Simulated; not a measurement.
# SiO2 (P3_121): H_O, q = +2

Aim: the structure, spin and electronic states of H_O in SiO2 (P3_121) with charge +2. The model is a cell of 72 host atoms with 1 O taken out and 1 H put in.

Calculated with an electronic-structure code; plane-wave PAW DFT, r2SCAN; relaxation and single points of a defect supercell at fixed charge in a uniform background.

**1. The structure**

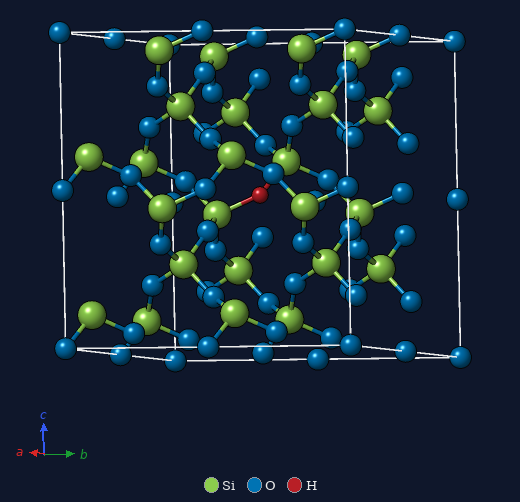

The starting structure, seen slightly off an axis (silicon green, oxygen blue, hydrogen red). Bonds to atoms that aren't drawn are left out. Some periodic images of atoms are drawn too.

The cell holds 72 atoms: 24 Si, 47 O and 1 H. Its edges and angles: a = 9.842 Å, b = 9.842 Å, c = 10.833 Å, α = 90.0°, β = 90.0°, γ = 120.0°. It derives from SiO2 (space group P3_121). Nearest the centre at fractional (0.293, 0.428, 0.559): H14 at 0.00 Å, Si10 at 1.61 Å, Si30 at 1.62 Å, O16 at 2.62 Å, O34 at 2.62 Å, O9 at 2.62 Å, O35 at 2.64 Å, O4 at 2.65 Å. The cell carries charge +2.

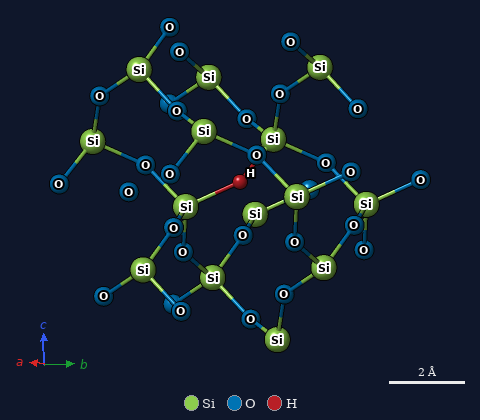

The atoms within 5 Å of the centre. Bonds to atoms that aren't drawn are left out.

Known beforehand: the electronic dielectric constant, (2.49, 2.49, 2.52), and the static one, (4.64, 4.64, 4.86), computed on the host (DFPT, PBEsol, on the r2SCAN cell), and a cell off the functional's own equilibrium shifts the ionic part.

The cell's shortest repeat is 9.8 Å.

The run is spin-polarised, with the moment locked to 1 μB.

**2. Relaxation, r2SCAN**

Each atom starts 0.05 Å or so off its site in a random direction. Forces are taken at one point at (¼, ¼, ¼). The cell holds 2 electrons fewer than the neutral one, with a uniform background that keeps it neutral on the whole. The electron count is odd, so at least one spin is unpaired; this run locks the moment at 1 μB.

The input, qp2_M1.relax/input.yaml:

```yaml
crystal:
  lattice:
    - [9.84220413, 0.0, 0.0]
    - [-4.92110207, 8.52359881, 0.0]
    - [0.0, 0.0, 10.83306953]
  atoms:
    - { symbol: Si, position: [0.26551436, 0.26551436, 0.0] }
    - { symbol: Si, position: [0.0, 0.23448564, 0.33333333] }
    - { symbol: Si, position: [0.23448564, 0.0, 0.16666667] }
    - { symbol: O, position: [0.13451903, 0.2066065, 0.39229212] }
    - { symbol: O, position: [0.2933935, 0.42791253, 0.05895878] }
    - { symbol: O, position: [0.07208747, 0.36548097, 0.22562545] }
    - { symbol: O, position: [0.2066065, 0.13451903, 0.10770788] }
    - { symbol: O, position: [0.36548097, 0.07208747, 0.27437455] }
    - { symbol: O, position: [0.42791253, 0.2933935, 0.44104122] }
    - { symbol: Si, position: [0.26551436, 0.26551436, 0.5] }
    - { symbol: Si, position: [0.0, 0.23448564, 0.83333333] }
    - { symbol: Si, position: [0.23448564, 0.0, 0.66666667] }
    - { symbol: O, position: [0.13451903, 0.2066065, 0.89229212] }
    - { symbol: H, position: [0.2933935, 0.42791253, 0.55895878] }
    - { symbol: O, position: [0.07208747, 0.36548097, 0.72562545] }
    - { symbol: O, position: [0.2066065, 0.13451903, 0.60770788] }
    - { symbol: O, position: [0.36548097, 0.07208747, 0.77437455] }
    - { symbol: O, position: [0.42791253, 0.2933935, 0.94104122] }
    - { symbol: Si, position: [0.26551436, 0.76551436, 0.0] }
    - { symbol: Si, position: [0.0, 0.73448564, 0.33333333] }
    - { symbol: Si, position: [0.23448564, 0.5, 0.16666667] }
    - { symbol: O, position: [0.13451903, 0.7066065, 0.39229212] }
    - { symbol: O, position: [0.2933935, 0.92791253, 0.05895878] }
    - { symbol: O, position: [0.07208747, 0.86548097, 0.22562545] }
    - { symbol: O, position: [0.2066065, 0.63451903, 0.10770788] }
    - { symbol: O, position: [0.36548097, 0.57208747, 0.27437455] }
    - { symbol: O, position: [0.42791253, 0.7933935, 0.44104122] }
    - { symbol: Si, position: [0.26551436, 0.76551436, 0.5] }
    - { symbol: Si, position: [0.0, 0.73448564, 0.83333333] }
    - { symbol: Si, position: [0.23448564, 0.5, 0.66666667] }
    - { symbol: O, position: [0.13451903, 0.7066065, 0.89229212] }
    - { symbol: O, position: [0.2933935, 0.92791253, 0.55895878] }
    - { symbol: O, position: [0.07208747, 0.86548097, 0.72562545] }
    - { symbol: O, position: [0.2066065, 0.63451903, 0.60770788] }
    - { symbol: O, position: [0.36548097, 0.57208747, 0.77437455] }
    - { symbol: O, position: [0.42791253, 0.7933935, 0.94104122] }
    - { symbol: Si, position: [0.76551436, 0.26551436, 0.0] }
    - { symbol: Si, position: [0.5, 0.23448564, 0.33333333] }
    - { symbol: Si, position: [0.73448564, 0.0, 0.16666667] }
    - { symbol: O, position: [0.63451903, 0.2066065, 0.39229212] }
    - { symbol: O, position: [0.7933935, 0.42791253, 0.05895878] }
    - { symbol: O, position: [0.57208747, 0.36548097, 0.22562545] }
    - { symbol: O, position: [0.7066065, 0.13451903, 0.10770788] }
    - { symbol: O, position: [0.86548097, 0.07208747, 0.27437455] }
    - { symbol: O, position: [0.92791253, 0.2933935, 0.44104122] }
    - { symbol: Si, position: [0.76551436, 0.26551436, 0.5] }
    - { symbol: Si, position: [0.5, 0.23448564, 0.83333333] }
    - { symbol: Si, position: [0.73448564, 0.0, 0.66666667] }
    - { symbol: O, position: [0.63451903, 0.2066065, 0.89229212] }
    - { symbol: O, position: [0.7933935, 0.42791253, 0.55895878] }
    - { symbol: O, position: [0.57208747, 0.36548097, 0.72562545] }
    - { symbol: O, position: [0.7066065, 0.13451903, 0.60770788] }
    - { symbol: O, position: [0.86548097, 0.07208747, 0.77437455] }
    - { symbol: O, position: [0.92791253, 0.2933935, 0.94104122] }
    - { symbol: Si, position: [0.76551436, 0.76551436, 0.0] }
    - { symbol: Si, position: [0.5, 0.73448564, 0.33333333] }
    - { symbol: Si, position: [0.73448564, 0.5, 0.16666667] }
    - { symbol: O, position: [0.63451903, 0.7066065, 0.39229212] }
    - { symbol: O, position: [0.7933935, 0.92791253, 0.05895878] }
    - { symbol: O, position: [0.57208747, 0.86548097, 0.22562545] }
    - { symbol: O, position: [0.7066065, 0.63451903, 0.10770788] }
    - { symbol: O, position: [0.86548097, 0.57208747, 0.27437455] }
    - { symbol: O, position: [0.92791253, 0.7933935, 0.44104122] }
    - { symbol: Si, position: [0.76551436, 0.76551436, 0.5] }
    - { symbol: Si, position: [0.5, 0.73448564, 0.83333333] }
    - { symbol: Si, position: [0.73448564, 0.5, 0.66666667] }
    - { symbol: O, position: [0.63451903, 0.7066065, 0.89229212] }
    - { symbol: O, position: [0.7933935, 0.92791253, 0.55895878] }
    - { symbol: O, position: [0.57208747, 0.86548097, 0.72562545] }
    - { symbol: O, position: [0.7066065, 0.63451903, 0.60770788] }
    - { symbol: O, position: [0.86548097, 0.57208747, 0.77437455] }
    - { symbol: O, position: [0.92791253, 0.7933935, 0.94104122] }
  host:
    repeats: [2, 2, 2]
    atoms:
      - { symbol: Si, position: [0.53102872, 0.53102872, 0.0] }
      - { symbol: Si, position: [0.0, 0.46897128, 0.66666667] }
      # ... 7 more atoms of the perfect host
total_charge: 2
basis:
  ecutwfc: 500
  xc_grid: 2
hamiltonian:
  xc: r2scan
  pseudopotentials: { kind: paw, paw: { folder: soft_1 } }
kpoints:
  mp_grid: { grid: [1, 1, 1], shift: [0.25, 0.25, 0.25] }
magnetization:
  spin_polarized: true
  initial_magnetization: 1
  spin_locking: { lock_magnetization: hard }
scf:
  occupations: { method: fixed }
  max_iter: 60
output:
  forces: true
  charged_corrections:
    epsilon: [2.49, 2.49, 2.52]
    static_epsilon: [4.64, 4.64, 4.86]
    defect_position: [0.293394, 0.427913, 0.558959]
relax:
  f_tol: 0.02
  max_steps: 80
  random_displacement: { amplitude: 0.05, seed: 5510 }
checkpoint:
  write: "../qp2_M1.relax.run"
  compress: false
  write_wavefunctions: true
  write_every: 100000
```

Run with:

```console
> dft run input.yaml --threads 8 --pin off --max-ram 22609MiB --backend cpu --events-out ev --progress --plain --runs-dir out
```

Numbers of over 12 decimals in the logs are rounded to 6 here.

Log:

```text
[... repeated set-up lines and file paths are left out, and long positions are rounded to six places ...]
Warning: This run holds its total moment fixed (magnetization.spin_locking.lock_magnetization: hard) and mixes its density by anderson or broyden (scf.mixing.algorithm, typed or taken by auto). [...]
Engine: dft, aarch64-unknown-linux-gnu
Pseudopotentials: kind: paw
Pseudopotential: Si, paw, valence charge 4, recommended cutoff 500 eV (meta_gga), soft_1/Si.paw
Pseudopotential: O, paw, valence charge 6, recommended cutoff 500 eV (meta_gga), soft_1/O.paw
Pseudopotential: H, paw, valence charge 1, recommended cutoff 500 eV (meta_gga), soft_1/H.paw
Functional definition: r2SCAN
  parameter k0 = 0.174
  parameter k1 = 0.065
  parameter a1 = 4.9479
  exchange = r2scan_x(k0 = k0, k1 = k1, a1 = a1)
  correlation = r2scan_c
Crystal: 72 atoms, lattice volume = 908.797 Å³
Basis set: ecut = 500 eV, 23025 PW (Γ), exchange–correlation on 144×144×160 points (8 copies of the dense FFT grid, shifted against one another)
Bands: 261, of which v1, the nominal top of the filled ones, is band 189 counted from 1 (188 counted from 0)
Symmetry: 1 space group operations
k-points: 1
Non-local potential: Si, projectors of the file, l = 0: 2, l = 1: 2, l = 2: 1
Non-local potential: O, projectors of the file, l = 0: 2, l = 1: 2, l = 2: 1
Non-local potential: H, projectors of the file, l = 0: 2, l = 1: 1
PAW form: soft (Blöchl's): semilocal exchange-correlation on the pseudo side does not see the compensation charge
PAW frozen core: Si, regenerated for the run's functional (the file was generated under x = pbe(κ = 0.804, μ = 0.219515), c = pbe(β = 0.066725))
PAW frozen core: O, regenerated for the run's functional (the file was generated under x = pbe(κ = 0.804, μ = 0.219515), c = pbe(β = 0.066725))
PAW one-centre angular grid: Si, 302 points (default); XC on 160 Gauss nodes
PAW one-centre angular grid: O, 302 points (default); XC on 160 Gauss nodes
PAW one-centre angular grid: H, 302 points (default); XC on 160 Gauss nodes
Initial density: superposition of atomic densities (chi_scale 0.1, normalization cell, long waves kept (reshape's long-wave potential 0.27 eV rms))
Starting moments: Σ|m| = 1 μB on 72 of 72 sites
Initial wavefunctions: pseudopotential atomic-orbital guess
Functional: x = r2scan, c = r2scan; τ floored in thin density (d = 2e-4 eV/Å³)
SCF iter   1: F=—  HF=-42204.882416 eV  |F-HF|=—  |Δ(HF+E_count)|=         —  Δρ=6.93e-2 (↑6.93e-2 ↓6.87e-2)  dr2=1.57e2  dr2_τ=4.18e0  dr2_m=1.73e-1  M=1.000 μB ∫|m|=1.028 μB  β_m=1.20  ethr=3.10e-3  ⟨swp⟩=5.0  Hψ=1712  notcnv=0  defer=136
preconditioner: auto → Resta (q_TF=auto, 2.356 Å⁻¹)  ε∞=2.6  [insulator: Δε(μ)=0.037 eV  Ē_g=19.078 eV  n_scr=212 (ndim 8)  ℏωp=23.9 eV  f_vac=0.003  ε∞_Penn≈2.6]
spin=Collinear: Resta preconditioning applied to the charge; magnetization (m = ρ↑ − ρ↓) channel mixes plain (no charge-response kernel on spin).
SCF iter   2: F=—  HF=-42172.061100 eV  |F-HF|=—  |Δ(HF+E_count)|=    3.28e1  Δρ=3.42e-2 (↑3.30e-2 ↓3.42e-2)  dr2=3.86e1  dr2_τ=4.91e-1  dr2_m=2.73e-1  M=1.000 μB ∫|m|=1.199 μB  β_m=1.20  ethr=3.10e-3  ⟨swp⟩=3.0  Hψ=929  notcnv=0  defer=140  κ⁻¹=1.0e0(r=1)
SCF iter   3: F=—  HF=-42168.785361 eV  |F-HF|=—  |Δ(HF+E_count)|=    3.28e0  Δρ=2.13e-2 (↑1.74e-2 ↓2.13e-2)  dr2=7.45e0  dr2_τ=1.54e-1  dr2_m=5.50e-1  M=1.000 μB ∫|m|=1.309 μB  β_m=1.20  ethr=3.10e-3  ⟨swp⟩=3.0  Hψ=773  notcnv=0  defer=140  κ⁻¹=1.5e-1(r=2)
SCF iter   4: F=—  HF=-42169.479508 eV  |F-HF|=—  |Δ(HF+E_count)|=   6.94e-1  Δρ=1.78e-2 (↑1.30e-2 ↓1.78e-2)  dr2=4.48e0  dr2_τ=1.06e-1  dr2_m=3.98e-1  M=1.000 μB ∫|m|=1.304 μB  β_m=1.20  ethr=1.98e-3  ⟨swp⟩=2.0  Hψ=693  notcnv=0  defer=141  κ⁻¹=8.6e-2(r=3)
SCF iter   5: F=—  HF=-42169.581323 eV  |F-HF|=—  |Δ(HF+E_count)|=   1.02e-1  Δρ=1.09e-2 (↑1.04e-2 ↓1.09e-2)  dr2=2.13e0  dr2_τ=4.07e-2  dr2_m=1.45e-2  M=1.000 μB ∫|m|=1.188 μB  β_m=1.20  ethr=1.19e-3  ⟨swp⟩=2.0  Hψ=388  notcnv=0  defer=140  κ⁻¹=8.0e-3(r=4)
SCF iter   6: F=—  HF=-42169.932365 eV  |F-HF|=—  |Δ(HF+E_count)|=   3.51e-1  Δρ=1.15e-2 (↑4.55e-3 ↓1.15e-2)  dr2=1.78e0  dr2_τ=3.74e-2  dr2_m=2.55e-1  M=1.000 μB ∫|m|=1.250 μB  β_m=1.20  ethr=5.64e-4  ⟨swp⟩=2.5  Hψ=752  notcnv=0  defer=141  κ⁻¹=5.3e-3(r=5)
SCF iter   7: F=—  HF=-42169.900108 eV  |F-HF|=—  |Δ(HF+E_count)|=   3.23e-2  Δρ=6.26e-3 (↑2.58e-3 ↓6.26e-3)  dr2=6.53e-1  dr2_τ=8.94e-3  dr2_m=5.95e-2  M=1.000 μB ∫|m|=1.202 μB  β_m=1.20  ethr=4.71e-4  ⟨swp⟩=2.0  Hψ=387  notcnv=0  defer=141  κ⁻¹=1.9e-3(r=6)
SCF iter   8: F=—  HF=-42169.889471 eV  |F-HF|=—  |Δ(HF+E_count)|=   1.06e-2  Δρ=5.86e-3 (↑1.49e-3 ↓5.86e-3)  dr2=4.79e-1  dr2_τ=9.11e-3  dr2_m=7.44e-2  M=1.000 μB ∫|m|=1.208 μB  β_m=1.20  ethr=1.73e-4  ⟨swp⟩=2.0  Hψ=685  notcnv=0  defer=141  κ⁻¹=1.9e-3(r=7)
SCF iter   9: F=—  HF=-42169.911935 eV  |F-HF|=—  |Δ(HF+E_count)|=   2.25e-2  Δρ=8.22e-3 (↑7.22e-4 ↓8.22e-3)  dr2=1.09e0  dr2_τ=1.52e-2  dr2_m=1.39e-1  M=1.000 μB ∫|m|=1.237 μB  β_m=1.20  ethr=1.27e-4  ⟨swp⟩=1.5  Hψ=386  notcnv=0  defer=141  κ⁻¹=1.6e-3(r=8)
[...]
relax step  11: F+E_penalty+E_count = -42173.65748401 eV  Δ(F+E_penalty+E_count) = -3.886e-4 eV  max|allowed force component| = 7.180e-3 eV/Å  Δτ_max = 0.0046 Å  (10 SCF iters, dr2 threshold 3.52e-6 eV, accepted)
[...]
relax step  12: F+E_penalty+E_count = -42173.65748406 eV  Δ(F+E_penalty+E_count) = -5.069e-8 eV  max|allowed force component| = 7.179e-3 eV/Å  Δτ_max = 0.0000 Å  (5 SCF iters, accepted)
NSCF: frozen V_eff on 1 k-points
the band table was solved once a step of the walk had ended and its energy, with any forces and stress, was formed, with the checks that follow a solve (2852 applications of the Hamiltonian). They found nothing against the state; [...]
iter 1 solved again at ethr=1.00e-12 eV; its pass at ethr=3.10e-3 eV (dr2=2.47e-9 eV) is discarded
SCF iter   1: F=—  HF=-42173.657484 eV  |F-HF|=—  |Δ(HF+E_count)|=         —  Δρ=3.80e-7 (↑1.99e-7 ↓3.80e-7)  dr2=2.38e-9  dr2_τ=5.46e-11  dr2_m=3.51e-10  M=1.000 μB ∫|m|=1.174 μB  β_m=1.20  ethr=1.00e-12  ⟨swp⟩=2.0  Hψ=1827  notcnv=0
SCF iter   2: F=-42173.657484 eV  HF=-42173.657484 eV  |F-HF|=7.86e-10  |Δ(HF+E_count)|=  5.46e-10  Δρ=1.84e-7 (↑1.52e-7 ↓1.84e-7)  dr2=8.10e-10  dr2_τ=1.64e-11  dr2_m=7.95e-11  M=1.000 μB ∫|m|=1.174 μB  ethr=1.00e-12  ⟨swp⟩=2.0  Hψ=899  notcnv=0
SCF 13 converged in 2 iterations: F = -42173.657484 eV  dr2 = 8.10e-10
NSCF: frozen V_eff on 1 k-points
the band table was solved once a step of the walk had ended and its energy, with any forces and stress, was formed, with the checks that follow a solve (1848 applications of the Hamiltonian). They found nothing against the state; [...]
SCF converged after 2 iterations
Stability not checked: this state was not tested for a lower state beside it, because the mixer in use, unlike msr1, does not test its closes by its own steps (another_mixer; see scf.mixing.algorithm and scf.lower_state_search)
Magnetization: 1.0000 μB (189.0000 up, 188.0000 down)
Absolute magnetization: 1.1735 μB (∫|ρ↑−ρ↓|, with the PAW one-centre terms)
Spin contamination: 0.0007 ħ² per cell (⟨S²⟩ above its minimum at these occupations)
Per-site moments (μB) at R_I (Å): [(-0.000280037, 0.665235), (-0.000396086, 0.663093), (-0.000533997, 0.663659), [... 69 left out ...]
Free energy (F): -42173.657484 eV
Harris-Foulkes:  -42173.657484 eV  (|F-HF|=7.86e-10)
Internal energy: -42173.657484 eV  (E = F + TS)
E sigma→0 (E₀):  -42173.657484 eV
Fermi energy:    1.916551 (↑ 1.857927, ↓ 1.916551) eV
--- Per-component energies (eV) ---
  E_band       = -1954.312984
  E_kinetic    = 9207.285553
  E_local      = -23234.826803  (includes V_loc(G=0)·N_el)
  E_nonlocal   = 2934.523622
  E_hartree    = 8539.634035
  E_xc         = -4637.501931
  E_vxc        = -6102.599299  (∫ρ·V_xc dr)
  E_paw        = -20235.337357  (= ΣΔE_a)
  E_vpaw       = -2219.913547  (= ΣTr[D̂ρ^β])
  E_aug_tail   = 0.013309  (compensation charges beyond the density's cutoff)
  E_vtau       = 381.936074  (kinetic-family band-sum trace: ∫τ·v_τ [+ j·A + Jᵃ·Aᵃ] dr)
  E_ewald      = -14744.112283
  E_core_change = -3.335627  (= ΣΔE_core)
  E_smearing   = -0.000000  (= −TS)
  E_closure    = -0.000000  (closes the sum)
  E_deformation_potential = 23.551712  (in the stress; not in F)
  Σ components = -42173.657484   (vs F -42173.657484, Δ=0.00e0)
--- Forces (eV/Å), atoms counted from 1 ---
  atom   1  Si    -0.00304320     0.00400228    -0.00023444
  atom   2  Si     0.00022691     0.00302849    -0.00158300
  [... 1 atom left out ...]
  atom   4  O      0.00220419    -0.00029450    -0.00047148
  [... 4 atoms left out ...]
  atom   9  O      0.00129054     0.00208981    -0.00041417
  atom  10  Si    -0.00718627     0.00198580     0.00482969
  [... 3 atoms left out ...]
  atom  14  H     -0.00016514     0.00048670    -0.00016538
  atom  15  O     -0.00515071    -0.00372674     0.00227345
  atom  16  O      0.00094364    -0.00086575     0.00040073
  [... 9 atoms left out ...]
  atom  26  O      0.00062874    -0.00139473     0.00051620
  [... 3 atoms left out ...]
  atom  30  Si     0.00393782    -0.00000116    -0.00329112
  [... 3 atoms left out ...]
  atom  34  O      0.00016682     0.00065694    -0.00193725
  atom  35  O      0.00031846    -0.00168361     0.00026867
  [... 37 atoms left out ...]
  max |Σ_I F_I| component: 1.12e-3 eV/Å
--- Charged-cell corrections in eV (Makov–Payne, q = +2.000 e, ε = [4.640, 4.640, 4.860]) ---
  F (periodic)     = -42173.657484  (uncorrected; the corrections below are reported, never added to it)
  E_corr1          = +1.791898  (monopole, q²α_M/2ε̄L, of the cell on which ε is isotropic)
  F Makov-Payne    = -42171.865586  (F + E_corr1; no measured alignment; for a localised charge, not one spread in a band: unchecked)
  no potential alignment in this run, which stands beside a crystal: run the host's input off dft write-host-input, and read the two finished runs by dft place-levels (neither reads a slab, a wire or a sheet, whose cell leaves a vacuum)
--- Band table (eV) ---
  k-point 0 ↑: bands = ["-18.3431", "-18.2209", "-18.1484", "-18.0923", [... 253 left out ...] "14.7839", "14.8508", "14.8907", "14.9578"]
  k-point 0 ↓: bands = ["-18.3253", "-18.2068", "-18.1117", "-18.0622", [... 253 left out ...] "14.7931", "14.8591", "14.9009", "14.9678"]
--- Relaxed structure (12 steps of the walk, 11 accepted, 0 SCFs on fresh bases) ---
  F+E_penalty+E_count = -42173.65748406 eV   max|allowed force component| = 7.179e-3 eV/Å
  atoms:
    - { symbol: Si, position: [0.265752, 0.266456, 0.002443] }
    - { symbol: Si, position: [-0.004132, 0.239348, 0.333334] }
    [... 1 atom left out ...]
    - { symbol: O, position: [0.132199, 0.218092, 0.399849] }
    [... 4 atoms left out ...]
    - { symbol: O, position: [0.428718, 0.301434, 0.440913] }
    - { symbol: Si, position: [0.262962, 0.254535, 0.499694] }
    [... 3 atoms left out ...]
    - { symbol: H, position: [0.292762, 0.413549, 0.569923] }
    - { symbol: O, position: [0.072830, 0.354250, 0.720415] }
    - { symbol: O, position: [0.209165, 0.132446, 0.610148] }
    [... 9 atoms left out ...]
    - { symbol: O, position: [0.363583, 0.573032, 0.276903] }
    [... 3 atoms left out ...]
    - { symbol: Si, position: [0.231973, 0.498324, 0.673983] }
    [... 3 atoms left out ...]
    - { symbol: O, position: [0.211695, 0.619324, 0.592148] }
    - { symbol: O, position: [0.370218, 0.568130, 0.771841] }
    [... 37 atoms left out ...]
```

Run time: 6.1 min. Hardware: 8 threads of Arm Neoverse V2, shared host; peak memory 3.6 GiB.

(Continued in part 2 of 2.)

[Logs are printed without paths, hosts, clocks, repeated set-up lines and the standing remarks that a program may print on its own settings, such as how far it seeks lower states.]

[Hosts, paths, dates, database ids (printed as entryN), source tags and the programs' standing remarks are cut or masked in the printed files.]

[A defect's name tells the site on which it was built; relaxed atoms can leave that site.]

[For some hosts the program warned that the k-mesh of the response run may be too coarse for force constants and the static dielectric constant; such warnings are not shown here.]
